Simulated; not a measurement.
# HO+ (singlet): one geometry, many settings at distance O1–H2 = 2.867 Å

What do other methods and options give for HO+ (singlet) at this geometry, and how long do they take?

Method: the settings change from run to run; program: unnamed code, Gaussian basis.

30 further runs of the same task are left out: 2 for a known fault of the program, 18 that didn't finish, 10 set aside as unsound or not needed.

## Step 1: What is computed

The geometry derives from a PBE0/def2-TZVP stationary point (not a proven minimum). One bond is set to the value named and the two fragments are kept rigid.

2 atoms, charge 1, spin multiplicity 1.

Atoms are counted from 1 here; the program's logs count them from 0.

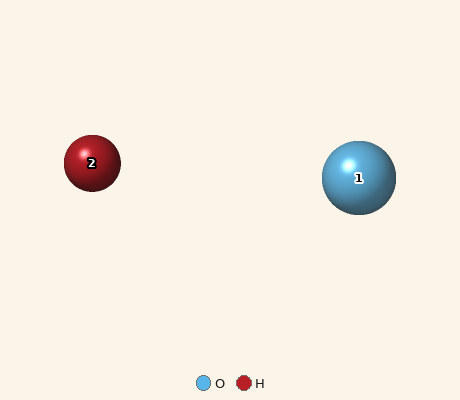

The geometry (oxygen blue, hydrogen red); atoms are numbered from 1 in the order of the file.

## Step 2: CCSD on RHF/6-31++G**

in.yaml

```yaml
crystal:
  periodic: [false, false, false]
  atoms:
    - {symbol: O, position_ang: [0.000000, 0.000000, 0.000000]}
    - {symbol: H, position_ang: [0.000000, 0.000000, 2.867000]}
basis:
  gaussian: {orbitals: "6-31++G**"}
total_charge: 1
magnetization: {spin_polarized: false}
correlation: {method: ccsd, electrons: outside_noble_gas}
```

Started as:

```sh
$ dft run in.yaml --threads 1 --pin off --events-out ev --progress --plain --max-ram 2393MiB
```

What it wrote:

```text
Functional definition: HF
  name "HF"
  cite "Fock, Z. Phys. 61, 126 (1930) doi:10.1007/BF01340294"
  parent pbe
  exchange = exact_x
  correlation = 0
220 factors; integrals over basis functions are off by at most 1.0e-3 eV
mean field evaluation 1: about -2030.2232 eV, gradient 2.9e1 eV
mean field evaluation 2: about -2030.2243 eV, gradient 2.9e1 eV
mean field evaluation 4: about -2031.8853 eV, gradient 5.5e-1 eV
mean field evaluation 8: about -2031.8873 eV, gradient 5.2e-3 eV
mean field evaluation 16: about -2031.8834 eV, gradient 5.5e-1 eV
mean field evaluation 32: about -2031.3645 eV, gradient 5.8e-4 eV
mean field evaluation 64: about -2031.3644 eV, gradient 7.2e-2 eV
mean field evaluation 96: about -2031.3645 eV, gradient 5.1e-5 eV
mean field evaluation 128: about -2031.3037 eV, gradient 1.5e1 eV
mean field -2031.88730865 eV, -74.6704813302 hartree, gradient 1.8e-6 eV, S^2 0.000000; 9 other end points of the search recorded, 0 dependent functions left out; unrestricted orbitals would lower it
determinant -2031.88730865 eV, -74.6704813302 hartree, with singles and doubles -2035.92853127 eV, -74.8189935224 hartree
determinant -2031.36446801 eV, -74.6512672911 hartree, with singles and doubles -2035.55068287 eV, -74.8051078497 hartree
determinant -2031.88730865 eV, -74.6704813302 hartree, with singles and doubles -2036.05241400 eV, -74.8235461284 hartree
determinant -2031.36446801 eV, -74.6512672911 hartree, with singles and doubles -2035.54903774 eV, -74.8050473921 hartree
unrestricted determinant -2034.33251379 eV, -74.7603409616 hartree, S^2 1.0067
1 core orbitals not correlated: weight in the atoms' cores, before any rotation towards them, 1.000 or more for the frozen orbitals, at most 0.000 for the correlated occupied ones
reference -2031.88730865 eV, -74.6704813302 hartree; 3, 3 occupied and 21, 21 virtual orbitals, 220 factors
second order -3.24009818 eV of doubles, -0.00000000 eV of singles
cycle   1  -4.16510854 eV  change   -3.2e-6 eV  update   5.2e-6
cycle   2  -4.16510845 eV  change    8.7e-8 eV  update   5.2e-6
cycle   3  -4.16511697 eV  change   -8.5e-6 eV  update   3.6e-6
cycle   4  -4.16512290 eV  change   -5.9e-6 eV  update   2.2e-6
cycle   5  -4.16512578 eV  change   -2.9e-6 eV  update   1.5e-6
cycle   6  -4.16512928 eV  change   -3.5e-6 eV  update   1.1e-6
cycle   7  -4.16513197 eV  change   -2.7e-6 eV  update   7.8e-7
cycle   8  -4.16513543 eV  change   -3.5e-6 eV  update   5.8e-7
Total energy: -2036.05244407 eV, -74.8235472338 hartree
```

Run time: 0.39 s. Hardware: 1 thread of Arm Neoverse V1, shared host.

From the report: correlation -4.1651 eV; T1 0.042; largest double amplitude 0.31.

## Step 3: CASSCF(2,8)/def2-TZVP

in.yaml

```yaml
crystal:
  periodic: [false, false, false]
  atoms:
    - {symbol: O, position_ang: [0.000000, 0.000000, 0.000000]}
    - {symbol: H, position_ang: [0.000000, 0.000000, 2.867000]}
basis:
  gaussian: {orbitals: def2-TZVP}
total_charge: 1
hamiltonian: {pseudopotentials: {relativity: none}}
correlation: {active_space: {window: {electrons: 2, orbitals: 8}}}
scf: {lower_state_search: full}
output: {forces: true}
```

Launched as before.

What it wrote:

```text
Functional definition: HF
  name "HF"
  cite "Fock, Z. Phys. 61, 126 (1930) doi:10.1007/BF01340294"
  parent pbe
  exchange = exact_x
  correlation = 0
250 factors; integrals over basis functions are off by at most 8.6e-4 eV
mean field evaluation 1: about -2030.9087 eV, gradient 3.2e1 eV
mean field evaluation 2: about -2030.9118 eV, gradient 3.2e1 eV
mean field evaluation 4: about -2032.6442 eV, gradient 6.5e-1 eV
mean field evaluation 8: about -2032.6484 eV, gradient 6.4e-3 eV
mean field evaluation 16: about -2032.6484 eV, gradient 1.8e-2 eV
mean field evaluation 32: about -2032.1768 eV, gradient 1.6e0 eV
mean field evaluation 64: about -2032.1312 eV, gradient 7.7e-6 eV
mean field -2032.64841438 eV, -74.6984514499 hartree, gradient 1.5e-6 eV, S^2 0.000000; 9 other end points of the search recorded, 0 dependent functions left out
reference -2032.64841438 eV, -74.6984514499 hartree; 4, 4 occupied and 33, 33 virtual orbitals, 250 factors
state -2034.15327198 eV, -74.7537539467 hartree
the orbitals are reached from a further start. From the first start the search ends at -2034.10631171 eV, -74.7520281887 hartree
the calculation of the forces begins
Total energy: -2034.15327198 eV, -74.7537539467 hartree
Atom 0 at     0.000000     0.000000     0.000000 Å, force    -0.000000     0.000000     0.492341 eV/Å
Atom 1 at     0.000000     0.000000     2.867000 Å, force     0.000000    -0.000000    -0.492341 eV/Å
Dipole moment:    -0.000000     0.000000     2.375365 e Å
```

Wall time 2.7 s (1 thread of Arm Neoverse V1, shared host).

From the report: 64 determinants; active occupations 1.00, 1.00, 0.00, 0.00, 0.00, 0.00, 0.00, 0.00.

## Step 4: CISD/x2c-TZVPPall

in.yaml

```yaml
crystal:
  periodic: [false, false, false]
  atoms:
    - {symbol: O, position_ang: [0.000000, 0.000000, 0.000000]}
    - {symbol: H, position_ang: [0.000000, 0.000000, 2.867000]}
basis:
  gaussian: {orbitals: x2c-TZVPPall}
total_charge: 1
correlation: {active_space: {ras: {orbitals: [3, 0, 41], electrons: 6, max_holes: 2, max_particles: 2}, fixed_orbitals: true}}
accuracy: high
output: {forces: true}
```

The command is unchanged.

What it wrote:

```text
Functional definition: HF
  name "HF"
  cite "Fock, Z. Phys. 61, 126 (1930) doi:10.1007/BF01340294"
  parent pbe
  exchange = exact_x
  correlation = 0
480 factors; integrals over basis functions are off by at most 3.6e-9 eV
mean field evaluation 1: about -2032.3291 eV, gradient 3.2e1 eV
mean field evaluation 2: about -2032.3323 eV, gradient 3.2e1 eV
mean field evaluation 4: about -2034.0757 eV, gradient 6.8e-1 eV
mean field evaluation 8: about -2034.0803 eV, gradient 7.4e-3 eV
mean field evaluation 16: about -2034.0689 eV, gradient 1.8e0 eV
mean field evaluation 32: about -2033.5546 eV, gradient 1.1e-8 eV
mean field evaluation 64: about -2034.0637 eV, gradient 9.2e-1 eV
mean field -2034.08031956 eV, -74.7510729947 hartree, gradient 4.7e-8 eV, S^2 0.000000; 9 other end points of the search recorded, 0 dependent functions left out
reference -2034.08031956 eV, -74.7510729947 hartree; 4, 4 occupied and 41, 41 virtual orbitals, 480 factors
state -2039.22463132 eV, -74.9401229647 hartree
the calculation of the forces begins
Total energy: -2039.22463132 eV, -74.9401229647 hartree
Relativity: scalar
Atom 0 at     0.000000     0.000000     0.000000 Å, force    -0.000000    -0.000000     0.594231 eV/Å
Atom 1 at     0.000000     0.000000     2.867000 Å, force     0.000000     0.000000    -0.594231 eV/Å
Dipole moment:     0.000000    -0.000000     2.299578 e Å
```

Run time: 1.7 s. Hardware: 1 thread of Arm Neoverse V1, shared host.

From the report: 5,600 determinants.

## Step 5: CISD/6-31G

in.yaml

```yaml
crystal:
  periodic: [false, false, false]
  atoms:
    - {symbol: O, position_ang: [0.000000, 0.000000, 0.000000]}
    - {symbol: H, position_ang: [0.000000, 0.000000, 2.867000]}
basis:
  gaussian: {orbitals: 6-31G}
total_charge: 1
correlation: {active_space: {ras: {orbitals: [4, 0, 7], electrons: 8, max_holes: 2, max_particles: 2}, fixed_orbitals: true}}
```

Launched as before.

What it wrote:

```text
Functional definition: HF
  name "HF"
  cite "Fock, Z. Phys. 61, 126 (1930) doi:10.1007/BF01340294"
  parent pbe
  exchange = exact_x
  correlation = 0
108 factors; integrals over basis functions are off by at most 2.3e-4 eV
mean field evaluation 1: about -2030.2482 eV, gradient 2.7e1 eV
mean field evaluation 2: about -2030.2574 eV, gradient 2.7e1 eV
mean field evaluation 4: about -2031.7494 eV, gradient 5.1e-1 eV
mean field evaluation 8: about -2031.7534 eV, gradient 8.7e-3 eV
mean field evaluation 16: about -2031.7534 eV, gradient 7.5e-4 eV
mean field evaluation 32: about -2031.3006 eV, gradient 4.1e-1 eV
mean field -2031.75338098 eV, -74.6655595790 hartree, gradient 2.1e-6 eV, S^2 0.000000; 8 other end points of the search recorded, 0 dependent functions left out
reference -2031.75338098 eV, -74.6655595790 hartree; 4, 4 occupied and 7, 7 virtual orbitals, 108 factors
state -2034.22871549 eV, -74.7565264444 hartree
Total energy: -2034.22871549 eV, -74.7565264444 hartree
```

It took 0.09 s on 1 thread of Arm Neoverse V1, shared host.

From the report: 351 determinants.

## Step 6: MP2 on RHF/x2c-TZVPPall

in.yaml

```yaml
crystal:
  periodic: [false, false, false]
  atoms:
    - {symbol: O, position_ang: [0.000000, 0.000000, 0.000000]}
    - {symbol: H, position_ang: [0.000000, 0.000000, 2.867000]}
basis:
  gaussian: {orbitals: x2c-TZVPPall}
total_charge: 1
magnetization: {spin_polarized: false}
hamiltonian: {pseudopotentials: {relativity: scalar}}
correlation: {method: mp2, electrons: all}
output: {forces: true}
```

Same command.

What it wrote:

```text
Functional definition: HF
  name "HF"
  cite "Fock, Z. Phys. 61, 126 (1930) doi:10.1007/BF01340294"
  parent pbe
  exchange = exact_x
  correlation = 0
267 factors; integrals over basis functions are off by at most 2.6e-3 eV
mean field evaluation 1: about -2032.3291 eV, gradient 3.2e1 eV
mean field evaluation 2: about -2032.3323 eV, gradient 3.2e1 eV
mean field evaluation 4: about -2034.0757 eV, gradient 6.8e-1 eV
mean field evaluation 8: about -2034.0803 eV, gradient 7.5e-3 eV
mean field evaluation 16: about -2034.0803 eV, gradient 1.9e-2 eV
mean field evaluation 32: about -2033.8224 eV, gradient 2.4e0 eV
mean field -2034.08032269 eV, -74.7510731095 hartree, gradient 2.8e-6 eV, S^2 0.000000; 8 other end points of the search recorded, 0 dependent functions left out; unrestricted orbitals would lower it
mean field evaluation 64: about -2034.5079 eV, gradient 1.0e1 eV
unrestricted determinant -2036.60043342 eV, -74.8436854708 hartree, S^2 1.0082
reference -2034.08032269 eV, -74.7510731095 hartree; 4, 4 occupied and 41, 41 virtual orbitals, 267 factors
second order -5.00516055 eV of doubles, -0.00000000 eV of singles
the calculation of the forces begins
Total energy: -2039.08548323 eV, -74.9350093670 hartree
Relativity: scalar
Atom 0 at     0.000000     0.000000     0.000000 Å, force    -0.000000    -0.000000     0.670259 eV/Å
Atom 1 at     0.000000     0.000000     2.867000 Å, force     0.000000     0.000000    -0.670259 eV/Å
Dipole moment:     0.000000    -0.000000     2.249760 e Å
```

It took 0.33 s on 1 thread of Arm Neoverse V1, shared host.

## Step 7: MP2 on RHF/pcseg-2

in.yaml

```yaml
crystal:
  periodic: [false, false, false]
  atoms:
    - {symbol: O, position_ang: [0.000000, 0.000000, 0.000000]}
    - {symbol: H, position_ang: [0.000000, 0.000000, 2.867000]}
basis:
  gaussian: {orbitals: pcseg-2}
total_charge: 1
magnetization: {spin_polarized: false}
correlation: {method: mp2, electrons: outside_noble_gas}
accuracy: high
```

The command is unchanged.

What it wrote:

```text
Functional definition: HF
  name "HF"
  cite "Fock, Z. Phys. 61, 126 (1930) doi:10.1007/BF01340294"
  parent pbe
  exchange = exact_x
  correlation = 0
488 factors; integrals over basis functions are off by at most 2.4e-9 eV
mean field evaluation 1: about -2030.8038 eV, gradient 3.1e1 eV
mean field evaluation 2: about -2030.8068 eV, gradient 3.1e1 eV
mean field evaluation 4: about -2032.5341 eV, gradient 6.4e-1 eV
mean field evaluation 8: about -2032.5376 eV, gradient 7.7e-2 eV
mean field evaluation 16: about -2032.5377 eV, gradient 4.5e-8 eV
mean field evaluation 32: about -2032.0214 eV, gradient 1.6e-8 eV
mean field evaluation 64: about -2032.0214 eV, gradient 3.6e-3 eV
mean field -2032.53773616 eV, -74.6943841003 hartree, gradient 4.5e-8 eV, S^2 0.000000; 8 other end points of the search recorded, 0 dependent functions left out; unrestricted orbitals would lower it
unrestricted determinant -2035.04796261 eV, -74.7866332210 hartree, S^2 1.0083
1 core orbitals not correlated: weight in the atoms' cores, before any rotation towards them, 1.000 or more for the frozen orbitals, at most 0.000 for the correlated occupied ones
reference -2032.53773616 eV, -74.6943841003 hartree; 3, 3 occupied and 40, 40 virtual orbitals, 488 factors
second order -4.39925152 eV of doubles, -0.00000000 eV of singles
Total energy: -2036.93698768 eV, -74.8560536117 hartree
```

Wall time 0.33 s (1 thread of Arm Neoverse V1, shared host).

## Step 8: MRCISD+Q(relaxed)(6,4)/aug-cc-pVDZ

in.yaml

```yaml
crystal:
  periodic: [false, false, false]
  atoms:
    - {symbol: O, position_ang: [0.000000, 0.000000, 0.000000]}
    - {symbol: H, position_ang: [0.000000, 0.000000, 2.867000]}
basis:
  gaussian: {orbitals: aug-cc-pVDZ}
total_charge: 1
correlation: {method: fic_mrcisd_q_relaxed, electrons: all, active_space: {window: {electrons: 6, orbitals: 4}}}
scf: {lower_state_search: off}
```

Launched as before.

What it wrote:

```text
Functional definition: HF
  name "HF"
  cite "Fock, Z. Phys. 61, 126 (1930) doi:10.1007/BF01340294"
  parent pbe
  exchange = exact_x
  correlation = 0
these checks for a lower state are left out or cut short: stability, starts, cluster_reference, orbital_swaps, neighbouring_geometries, increment
302 factors; integrals over basis functions are off by at most 4.0e-4 eV
mean field evaluation 1: about -2030.4847 eV, gradient 2.9e1 eV
mean field evaluation 2: about -2030.4846 eV, gradient 2.9e1 eV
mean field evaluation 4: about -2032.1896 eV, gradient 5.9e-1 eV
mean field evaluation 8: about -2032.1935 eV, gradient 5.3e-3 eV
mean field -2032.19351625 eV, -74.6817342518 hartree, gradient 2.4e-6 eV, S^2 0.000000; 0 other end points of the search recorded, 0 dependent functions left out
reference -2032.19351625 eV, -74.6817342518 hartree; 4, 4 occupied and 28, 28 virtual orbitals, 302 factors
state -2032.60656057 eV, -74.6969133506 hartree
contracted CI cycle   1: correlation 0.00000000 eV, 0.0000000000 hartree, residual 2.10e1 eV
contracted CI cycle   2: correlation -3.49143928 eV, -0.1283080268 hartree, residual 4.86e0 eV
contracted CI cycle   3: correlation -3.75674727 eV, -0.1380579156 hartree, residual 2.15e0 eV
contracted CI cycle   4: correlation -3.83648780 eV, -0.1409883262 hartree, residual 1.53e0 eV
contracted CI cycle   5: correlation -3.89950477 eV, -0.1433041572 hartree, residual 1.48e0 eV
contracted CI cycle   6: correlation -3.97160981 eV, -0.1459539683 hartree, residual 1.60e0 eV
contracted CI cycle   7: correlation -4.00765298 eV, -0.1472785305 hartree, residual 8.91e-1 eV
contracted CI cycle   8: correlation -4.01873745 eV, -0.1476858773 hartree, residual 4.16e-1 eV
contracted CI cycle   9: correlation -4.02153191 eV, -0.1477885719 hartree, residual 2.80e-1 eV
contracted CI cycle  10: correlation -4.02350299 eV, -0.1478610075 hartree, residual 3.04e-1 eV
contracted CI cycle  11: correlation -4.02600373 eV, -0.1479529080 hartree, residual 2.83e-1 eV
contracted CI cycle  12: correlation -4.02717758 eV, -0.1479960462 hartree, residual 1.60e-1 eV
contracted CI cycle  13: correlation -4.02768794 eV, -0.1480148016 hartree, residual 1.14e-1 eV
contracted CI cycle  14: correlation -4.02799404 eV, -0.1480260508 hartree, residual 1.04e-1 eV
contracted CI cycle  15: correlation -4.02818951 eV, -0.1480332341 hartree, residual 7.01e-2 eV
contracted CI cycle  16: correlation -4.02825341 eV, -0.1480355824 hartree, residual 3.47e-2 eV
contracted CI cycle  17: correlation -4.02826921 eV, -0.1480361631 hartree, residual 1.70e-2 eV
contracted CI cycle  18: correlation -4.02827326 eV, -0.1480363118 hartree, residual 9.23e-3 eV
contracted CI cycle  19: correlation -4.02827420 eV, -0.1480363464 hartree, residual 3.74e-3 eV
contracted CI cycle  20: correlation -4.02827435 eV, -0.1480363518 hartree, residual 1.34e-3 eV
contracted CI cycle  21: correlation -4.02827436 eV, -0.1480363524 hartree, residual 4.43e-4 eV
state -2032.60656057 eV, -74.6969133506 hartree; corrected -2037.20074344 eV, -74.8657464572 hartree
Total energy: -2037.20074344 eV, -74.8657464572 hartree
Checks for a lower state left out: stability, starts, cluster_reference, orbital_swaps, neighbouring_geometries, increment
```

It took 0.57 s on 1 thread of Arm Neoverse V1, shared host.

From the report: 10 determinants; active occupations 2.00, 2.00, 1.98, 0.02.

(Continued in part 2 of 2.)
